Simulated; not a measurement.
**Formation energy and levels of the substitutional impurity Sr_Al in AlN (F-43m)**

Aim: at which Fermi levels does Sr_Al in AlN (F-43m) change its charge? The model is a cell of 54 host atoms with 1 Al taken out and 1 Sr put in.

Program: an electronic-structure code. Level of theory: place-levels on r2SCAN runs: charge-transition levels and formation energies with image-charge correction and potential alignment at the atomic sites; PAW set soft_1. Results are calculated unless marked as measured.

**1. The starting structure**

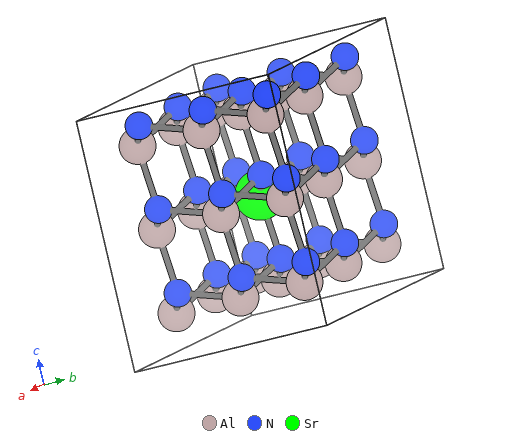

Start, viewed slightly off an axis; aluminium light grey, nitrogen blue, strontium green.

The cell holds 54 atoms: 26 Al, 27 N and 1 Sr. Cell: a = 9.269 Å, b = 9.269 Å, c = 9.269 Å, α = 60.0°, β = 60.0°, γ = 60.0°. It derives from AlN (space group F-43m). Nearest the centre at fractional (0.333, 0.667, 0.667): Sr35 at 0.00 Å, N34 at 1.89 Å, N30 at 1.89 Å, N18 at 1.89 Å, N36 at 1.89 Å, Al23 at 3.09 Å, Al31 at 3.09 Å, Al5 at 3.09 Å.

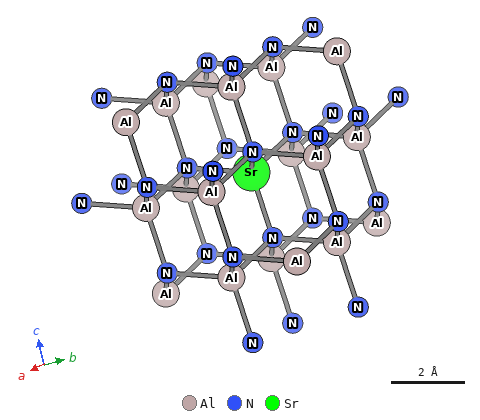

The atoms within 5 Å of the centre.

Structure file:

```xyz
54
Lattice="0.0000 6.5542 6.5542 6.5542 0.0000 6.5542 6.5542 6.5542 0.0000" Properties=species:S:1:pos:R:3 pbc="T T T"
Al    0.0000    0.0000    0.0000
N     1.0924    1.0924    1.0924
Al    2.1847    2.1847    0.0000
N     3.2771    3.2771    1.0924
Al    4.3695    4.3695    0.0000
N     5.4618    5.4618    1.0924
Al    2.1847    0.0000    2.1847
N     3.2771    1.0924    3.2771
Al    4.3695    2.1847    2.1847
N     5.4618    3.2771    3.2771
Al    6.5542    4.3695    2.1847
N     7.6466    5.4618    3.2771
Al    4.3695    0.0000    4.3695
N     5.4618    1.0924    5.4618
Al    6.5542    2.1847    4.3695
N     7.6466    3.2771    5.4618
Al    8.7389    4.3695    4.3695
N     9.8313    5.4618    5.4618
Al    0.0000    2.1847    2.1847
N     1.0924    3.2771    3.2771
Al    2.1847    4.3695    2.1847
N     3.2771    5.4618    3.2771
Al    4.3695    6.5542    2.1847
N     5.4618    7.6466    3.2771
Al    2.1847    2.1847    4.3695
N     3.2771    3.2771    5.4618
Al    4.3695    4.3695    4.3695
N     5.4618    5.4618    5.4618
Al    6.5542    6.5542    4.3695
N     7.6466    7.6466    5.4618
Al    4.3695    2.1847    6.5542
N     5.4618    3.2771    7.6466
Al    6.5542    4.3695    6.5542
N     7.6466    5.4618    7.6466
Sr    8.7389    6.5542    6.5542
N     9.8313    7.6466    7.6466
Al    0.0000    4.3695    4.3695
N     1.0924    5.4618    5.4618
Al    2.1847    6.5542    4.3695
N     3.2771    7.6466    5.4618
Al    4.3695    8.7389    4.3695
N     5.4618    9.8313    5.4618
Al    2.1847    4.3695    6.5542
N     3.2771    5.4618    7.6466
Al    4.3695    6.5542    6.5542
N     5.4618    7.6466    7.6466
Al    6.5542    8.7389    6.5542
N     7.6466    9.8313    7.6466
Al    4.3695    4.3695    8.7389
N     5.4618    5.4618    9.8313
Al    6.5542    6.5542    8.7389
N     7.6466    7.6466    9.8313
Al    8.7389    8.7389    8.7389
N     9.8313    9.8313    9.8313
```

Screening for the image-charge correction: ε∞ = 4.64, ε0 = 8.51, computed on the host (DFPT, PBEsol, on the r2SCAN cell), and a cell off the functional's own equilibrium shifts the ionic part.

The cell's shortest repeat is 9.3 Å.

**2. The runs of each charge state**

Levels follow from differences of total energies between charge states, each relaxed by itself.

Each atom starts 0.05 Å or so off its site in a random direction: a symmetric start keeps its symmetry, and would miss off-centre moves and Jahn–Teller distortions. Forces are taken at one point at (¼, ¼, ¼). The cell holds 1 electron more than the neutral one, with a uniform background that keeps it neutral on the whole.

The sampling was tested on the host first: at the k-points planned (1x1x1 shifted 0.25 0.25 0.25) its energy lies 0.045 eV an atom from the dense-mesh value, so the final energies take a denser sampling.

One state's input; the others differ in charge, spin, start and seed, and in occupations where the table says so.

Input file qm1.relax/input.yaml:

```yaml
crystal:
  lattice:
    - [0.0, 6.55418986, 6.55418986]
    - [6.55418986, 0.0, 6.55418986]
    - [6.55418986, 6.55418986, 0.0]
  atoms:
    - { symbol: Al, position: [0.0, 0.0, 0.0] }
    - { symbol: "N", position: [0.08333333, 0.08333333, 0.08333333] }
    - { symbol: Al, position: [0.0, 0.0, 0.33333333] }
    - { symbol: "N", position: [0.08333333, 0.08333333, 0.41666667] }
    - { symbol: Al, position: [0.0, 0.0, 0.66666667] }
    - { symbol: "N", position: [0.08333333, 0.08333333, 0.75] }
    - { symbol: Al, position: [0.0, 0.33333333, 0.0] }
    - { symbol: "N", position: [0.08333333, 0.41666667, 0.08333333] }
    - { symbol: Al, position: [0.0, 0.33333333, 0.33333333] }
    - { symbol: "N", position: [0.08333333, 0.41666667, 0.41666667] }
    - { symbol: Al, position: [0.0, 0.33333333, 0.66666667] }
    - { symbol: "N", position: [0.08333333, 0.41666667, 0.75] }
    - { symbol: Al, position: [0.0, 0.66666667, 0.0] }
    - { symbol: "N", position: [0.08333333, 0.75, 0.08333333] }
    - { symbol: Al, position: [0.0, 0.66666667, 0.33333333] }
    - { symbol: "N", position: [0.08333333, 0.75, 0.41666667] }
    - { symbol: Al, position: [0.0, 0.66666667, 0.66666667] }
    - { symbol: "N", position: [0.08333333, 0.75, 0.75] }
    - { symbol: Al, position: [0.33333333, 0.0, 0.0] }
    - { symbol: "N", position: [0.41666667, 0.08333333, 0.08333333] }
    - { symbol: Al, position: [0.33333333, 0.0, 0.33333333] }
    - { symbol: "N", position: [0.41666667, 0.08333333, 0.41666667] }
    - { symbol: Al, position: [0.33333333, 0.0, 0.66666667] }
    - { symbol: "N", position: [0.41666667, 0.08333333, 0.75] }
    - { symbol: Al, position: [0.33333333, 0.33333333, 0.0] }
    - { symbol: "N", position: [0.41666667, 0.41666667, 0.08333333] }
    - { symbol: Al, position: [0.33333333, 0.33333333, 0.33333333] }
    - { symbol: "N", position: [0.41666667, 0.41666667, 0.41666667] }
    - { symbol: Al, position: [0.33333333, 0.33333333, 0.66666667] }
    - { symbol: "N", position: [0.41666667, 0.41666667, 0.75] }
    - { symbol: Al, position: [0.33333333, 0.66666667, 0.0] }
    - { symbol: "N", position: [0.41666667, 0.75, 0.08333333] }
    - { symbol: Al, position: [0.33333333, 0.66666667, 0.33333333] }
    - { symbol: "N", position: [0.41666667, 0.75, 0.41666667] }
    - { symbol: Sr, position: [0.33333333, 0.66666667, 0.66666667] }
    - { symbol: "N", position: [0.41666667, 0.75, 0.75] }
    - { symbol: Al, position: [0.66666667, 0.0, 0.0] }
    - { symbol: "N", position: [0.75, 0.08333333, 0.08333333] }
    - { symbol: Al, position: [0.66666667, 0.0, 0.33333333] }
    - { symbol: "N", position: [0.75, 0.08333333, 0.41666667] }
    - { symbol: Al, position: [0.66666667, 0.0, 0.66666667] }
    - { symbol: "N", position: [0.75, 0.08333333, 0.75] }
    - { symbol: Al, position: [0.66666667, 0.33333333, 0.0] }
    - { symbol: "N", position: [0.75, 0.41666667, 0.08333333] }
    - { symbol: Al, position: [0.66666667, 0.33333333, 0.33333333] }
    - { symbol: "N", position: [0.75, 0.41666667, 0.41666667] }
    - { symbol: Al, position: [0.66666667, 0.33333333, 0.66666667] }
    - { symbol: "N", position: [0.75, 0.41666667, 0.75] }
    - { symbol: Al, position: [0.66666667, 0.66666667, 0.0] }
    - { symbol: "N", position: [0.75, 0.75, 0.08333333] }
    - { symbol: Al, position: [0.66666667, 0.66666667, 0.33333333] }
    - { symbol: "N", position: [0.75, 0.75, 0.41666667] }
    - { symbol: Al, position: [0.66666667, 0.66666667, 0.66666667] }
    - { symbol: "N", position: [0.75, 0.75, 0.75] }
  host:
    repeats: [3, 3, 3]
    atoms:
      - { symbol: Al, position: [0.0, 0.0, 0.0] }
      - { symbol: "N", position: [0.25, 0.25, 0.25] }
total_charge: -1
basis:
  ecutwfc: 500
  xc_grid: 2
hamiltonian:
  xc: r2scan
  pseudopotentials: { kind: paw, paw: { folder: soft_1 } }
kpoints:
  mp_grid: { grid: [1, 1, 1], shift: [0.25, 0.25, 0.25] }
scf:
  occupations: { method: fixed }
  max_iter: 80
output:
  forces: true
  charged_corrections:
    epsilon: 4.64
    static_epsilon: 8.51
    defect_position: [0.333333, 0.666667, 0.666667]
relax:
  f_tol: 0.02
  max_steps: 80
  random_displacement: { amplitude: 0.05, seed: 4004 }
checkpoint:
  write: "../qm1.relax.run"
  compress: false
  write_wavefunctions: true
  write_every: 100000
```

Command:

```sh
$ dft run input.yaml --threads 4 --pin off --max-ram 7536MiB --backend cpu --events-out ev --progress --plain --runs-dir out
```

Defect states can disperse in a cell of this size, so the energy is taken again at a 2×2×2 shifted mesh, on the relaxed structure.

The run of this state that the levels use, under r2SCAN:

Input file qm1.point/input.yaml:

```yaml
crystal:
  checkpoint: "../qm1.relax.run"
  host: checkpoint
total_charge: -1
basis:
  ecutwfc: 500
  xc_grid: 2
hamiltonian:
  xc: r2scan
  pseudopotentials: { kind: paw, paw: { folder: soft_1 } }
kpoints:
  mp_grid: { grid: [2, 2, 2], shift: [0.5, 0.5, 0.5] }
scf:
  occupations: { method: fermi_dirac, width: 0.01 }
  max_iter: 80
output:
  forces: true
  eigenvalues: true
  charged_corrections:
    epsilon: 4.64
    static_epsilon: 8.51
    defect_position: [0.333333, 0.666667, 0.666667]
  eigenstates: { localisation: true }
  populations: true
  band_densities: [{ bands: [v1, v1] }, { bands: [c1, c1] }]
  write_density: true
  write_potential: true
  volumetric_format: npy
checkpoint:
  read: "../qm1.relax.run"
  write: "../qm1.point.run"
  compress: false
  write_wavefunctions: false
  write_every: 100000
```

Relaxations under r2SCAN at one point at (¼, ¼, ¼); times on 4 threads of Arm Neoverse V2, shared host:

| charge | moment (μB) | occupations | outcome | steps | largest displacement against the far atoms (Å) | time |
| --- | --- | --- | --- | --- | --- | --- |
| −1 | 0 | fixed | converged | 8 | 0.35 | 56 s |
| 0 | 1 | fixed | converged | 7 | 0.56 | 2.1 min |
| +1 | 0 | fixed | not converged | - | - | 37 s |
| +1 | 0 | fermi-dirac | converged | 12 | 0.55 | 1.8 min |
| +1 | 2 | fixed | converged | 14 | 0.44 | 4.2 min |

Single points under r2SCAN at a 2×2×2 shifted mesh; times on 4 threads of Arm Neoverse V2, shared host:

| charge | moment (μB) | occupations | outcome | time |
| --- | --- | --- | --- | --- |
| −1 | 0 | fermi-dirac | converged | 38 s |
| 0 | 1 | fermi-dirac | converged | 1.8 min |
| +1 | 0 | fermi-dirac | converged | 47 s |
| +1 | 2 | fermi-dirac | converged | 100 s |

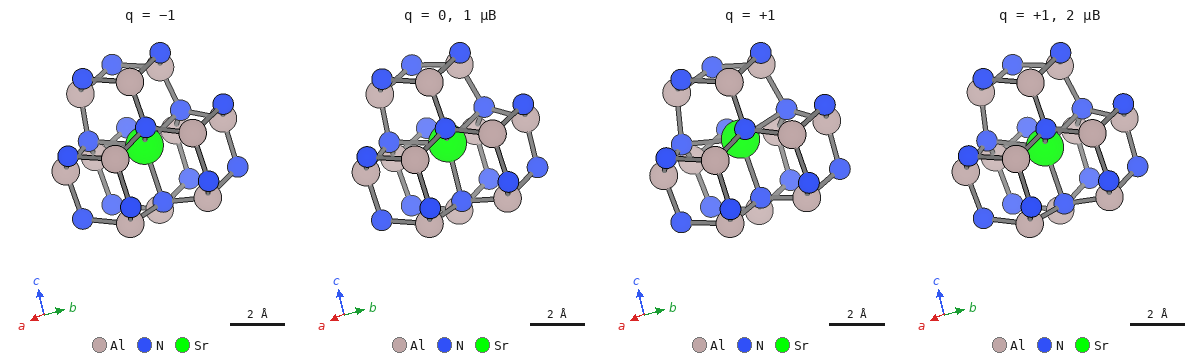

The structures near the centre after relaxation with r2SCAN, by charge.

Distances (Å) from Sr35 to the nearest atoms after relaxation with r2SCAN:

| charge | moment (μB) | 1. | 2. | 3. | 4. | 5. | 6. |
| --- | --- | --- | --- | --- | --- | --- | --- |
| −1 | 0 | N 2.23 | N 2.23 | N 2.23 | N 2.26 | Al 3.11 | Al 3.11 |
| 0 | 1 | N 2.22 | N 2.24 | N 2.24 | N 2.28 | Al 3.00 | Al 3.06 |
| +1 | 0 | N 2.22 | N 2.22 | N 2.31 | N 2.32 | Al 2.92 | Al 2.92 |
| +1 | 2 | N 2.26 | N 2.26 | N 2.26 | N 2.29 | Al 3.00 | Al 3.00 |

**3. place-levels, r2SCAN**

A charged cell interacts with its images and the background, and its potential has another zero than the host's. place-levels removes the first by a point-charge model, screened by the static dielectric constant since the ions have relaxed around the charge, and the second by comparing potentials at atoms far from the defect.

The host is a run of the defect-free crystal in the same cutoffs, grids and k-points, so that basis and sampling errors cancel in part in the differences. The host is run in a cell of 2 atoms on a matching mesh. Its band edges are searched through the zone by a band path, so the gap is smaller than, or equal to, that on the mesh. Chemical potentials are energies per atom of Al (fcc) and Sr (fcc), run with the same functional and cutoff.

Input file levels.point.yaml:

```yaml
host:
  run: host.point.run
states: [qm1.point.run, q0_M1.point.run, qp1.point.run, qp1_M2.point.run]
geometry_from:
  qm1.point.run: qm1.relax.run
  q0_M1.point.run: q0_M1.relax.run
  qp1.point.run: qp1.relax_smeared.run
  qp1_M2.point.run: qp1_M2.relax.run
  host.point.run: host.relax.run
chemical_potentials:
  Al:
    energy: -540.418346
    dataset: <sha256 of the dataset>
  Sr:
    energy: -3555.131429
    dataset: "<sha256 of the dataset>"
epsilon: 4.64
static_epsilon: 8.51
vertical:
  - { from: qm1.point.run, to: qm1.point_neutral.run }
  - { from: qp1.point.run, to: qp1.point_neutral.run }
  - { from: qp1_M2.point.run, to: qp1_M2.point_neutral.run }
```

Command:

```sh
$ dft place-levels levels.point.yaml -- --threads 4 --pin off --max-ram 7536MiB
```

Numbers of over 12 decimals in the logs are rounded to 6 here.

What it wrote:

```text
[... repeated set-up lines and file paths are left out, and long positions are rounded to six places ...]
(+1/0) 0.781 eV above the valence edge, 3.137 eV under the conduction edge
(0/-1) 1.536 eV above the valence edge, 2.382 eV under the conduction edge
formation energy of charge +1: +6.053 eV with the Fermi level at the valence edge
formation energy of charge 0: +6.834 eV with the Fermi level at the valence edge
formation energy of charge -1: +8.370 eV with the Fermi level at the valence edge
vertical -1 to 0: no energy, since no alignment is typed
  the change from vertical[0].from (qm1.point.run) to vertical[0].to (qm1.point_neutral.run): by its potential at epsilon 4.64 it stands at 0.405 0.737 0.738, with an rms radius of about 2.1 Å (1.2 1.2 1.2 Å across the planes of the cell's vectors); [...]
vertical +1 to 0: no energy, since no alignment is typed
  the change from vertical[1].from (qp1.point.run) to vertical[1].to (qp1.point_neutral.run): by its potential at epsilon 4.64 it stands at 0.417 0.753 0.754, with an rms radius of about 2.5 Å (1.7 1.7 0.7 Å across the planes of the cell's vectors); [...]
vertical +1 to 0: no energy, since no alignment is typed
  the change from vertical[2].from (qp1_M2.point.run) to vertical[2].to (qp1_M2.point_neutral.run): by its potential at epsilon 4.64 it stands at 0.404 0.735 0.737, with an rms radius of about 2.5 Å (1.4 1.4 1.4 Å across the planes of the cell's vectors); [...]
  edges by r2scan, gap 3.918 eV; the host is sampled to repeats of 18.54 Å
  the defect's cells are sampled to repeats of 18.54 Å, like sampling
  charge +1: -28083.1952 eV with its correction of +0.575 eV, at epsilon 8.51, aligned at sites: +0.2795 eV, mean over 19 atomic sites at or beyond 4.63 Å from the host's site at [0.3332, 0.6666, 0.6666] by the defect at [0.3333, 0.6667, 0.6667], with [...]
  charge 0: +0.000 eV for its dipole among its images, +0.000 omitted
  charge -1: -28067.4763 eV with its correction of -0.085 eV, at epsilon 8.51, aligned at sites: +0.3807 eV, mean over 19 atomic sites at or beyond 4.63 Å from the host's site at [0.3332, 0.6666, 0.6666] by the defect at [0.3333, 0.6667, 0.6667], with [...]
  charge +1: states[2] (qp1.point.run) stands 0.657 eV higher, with a moment of 0.00 μB against 2.00
  states[2] (qp1.point.run): levels filled in part (TS 0.002 eV): its energy is of no whole electron's
  of states[3] (qp1_M2.point.run): it parts from the run at its places by a charge that spreads by about 1.4 Å along one vector (1.3 Å or more is wide), by its potential at epsilon 4.64, taken for that of held ions (one typed too small widens it), where the [...]
  of states[1] (q0_M1.point.run): its alignment with the host at atomic sites is doubtful: the mean over the far sites moves by +0.2442 eV from their farther parts to their nearer, more than 0.05 eV. [...]
  of states[0] (qm1.point.run): its alignment with the host at atomic sites is doubtful: the mean over the far sites moves by +0.4173 eV from their farther parts to their nearer, more than 0.05 eV. [...]
  of states[2] (qp1.point.run): it parts from the run at its places by a charge that spreads by about 1.7 Å along one vector (1.3 Å or more is wide), by its potential at epsilon 4.64, taken for that of held ions (one typed too small widens it), where the cell [...]
  vertical[0].to (qm1.point_neutral.run): levels filled in part (TS 0.008 eV): its energy is of no whole electron's
  of vertical[0].to (qm1.point_neutral.run): stability_check_not_made
  vertical[1].from (qp1.point.run): levels filled in part (TS 0.002 eV): its energy is of no whole electron's
  of vertical[1].from (qp1.point.run): its sublattices stand up to 0.0035 Å off the host's, which by the two runs' forces adds about +0.01 eV to its energy against the host's, and moves the band edges: relax the crystal first, and build the cells on it; [...]
  of vertical[1].to (qp1.point_neutral.run): stability_check_not_made
  of vertical[2].from (qp1_M2.point.run): stability_check_not_made; [...]
  vertical[2].to (qp1_M2.point_neutral.run): levels filled in part (TS 0.003 eV): its energy is of no whole electron's
  of vertical[2].to (qp1_M2.point_neutral.run): it set out from the moments of a save, which an earlier run chose (saved_moments_taken); stability_check_not_made
```

Run time: 0.35 s. Hardware: 4 threads of Arm Neoverse V2, shared host.

[end of part 1 of 2]

[Logs are printed without paths, hosts, clocks, repeated set-up lines and the standing remarks that a program may print on its own settings, such as how far it seeks lower states.]

[Hosts, paths, dates, database ids (printed as entryN), source tags and the programs' standing remarks are cut or masked in the printed files.]

[Where a table of states has a column of steps, it counts the stored structures, which are thinned; the runs took as many ionic steps or more.]

[A defect's name tells the site on which it was built; relaxed atoms can leave that site.]

[For some hosts the program warned that the k-mesh of the response run may be too coarse for force constants and the static dielectric constant; such warnings are not shown here.]
